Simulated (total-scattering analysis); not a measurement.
# Liquid Si: neighbours and angles

The sample is liquid Si at 1200 K, 800 atoms in a periodic box. The method: classical molecular dynamics, modified Tersoff potential (Kumagai, Izumi, Hara and Sakai, Comput. Mater. Sci. 39, 457 (2007)). The density is 2.41 g/cm³. All curves are averages over 8.0 ps. How it was made: 800 atoms placed at random at 2.4 g/cm³, melted at 2600 K for 8 ps, cooled at 50 K/ps. This is an undercooled liquid, since Si melts at about 1687 K.

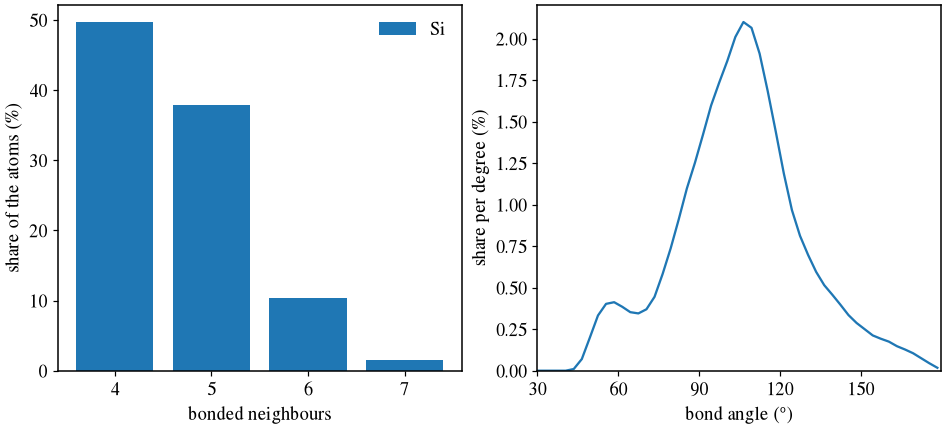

Two atoms count as bonded up to 2.96 Å for Si–Si, the first minimum of their pair function. 50 % of the Si atoms have four neighbours (4.63 on average). The angle between two bonds at an atom is most often about 107°, near the 109.5° of a regular tetrahedron.

Measured cost: 5.6 min on 1 thread of Arm Neoverse V2, shared host (LAMMPS, dynamics of 91713 steps in all, Si, 800 atoms).
